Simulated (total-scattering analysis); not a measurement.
# Amorphous CdS: G(r) peak by peak

1000 atoms of amorphous CdS at 300 K were simulated by classical molecular dynamics, Stillinger-Weber II-VI potential (Zhou et al., Phys. Rev. B 88, 085309 (2013)). The density is 4.38 g/cm³. All curves are averages over 8.0 ps. How it was made: 1000 atoms placed at random at 5.1 g/cm³, melted at 2600 K for 8 ps, cooled at 100 K/ps. So fast a quench leaves no time for crystals.

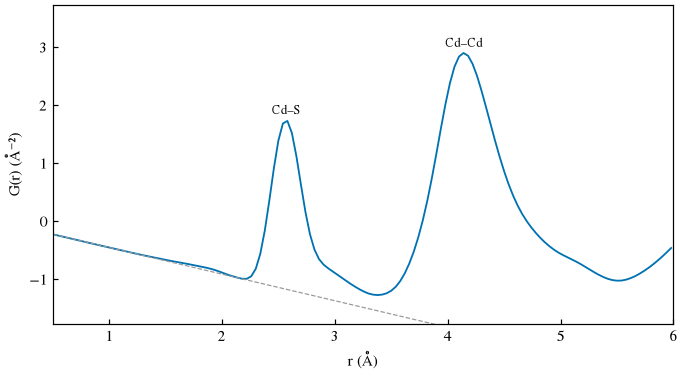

Here the peak at 2.57 Å comes mainly from Cd–S pairs and that at 4.14 Å from Cd–Cd pairs. Each Cd has 3.5 S neighbours up to 3.16 Å, the first minimum of that pair's own function. The dashed line is −4πρ₀r, with 0.0365 atoms per Å³; G(r) runs along it at small r, where there are no pairs. The curve includes the broadening of a measurement up to Q = 25 Å⁻¹ with a Lorch window. It is the one for X-rays.

Cost of the run (LAMMPS, dynamics of 71200 steps in all, CdS, 1000 atoms): 1.7 min of wall time on 1 thread of Intel Xeon 6975P-C (Granite Rapids), shared host.
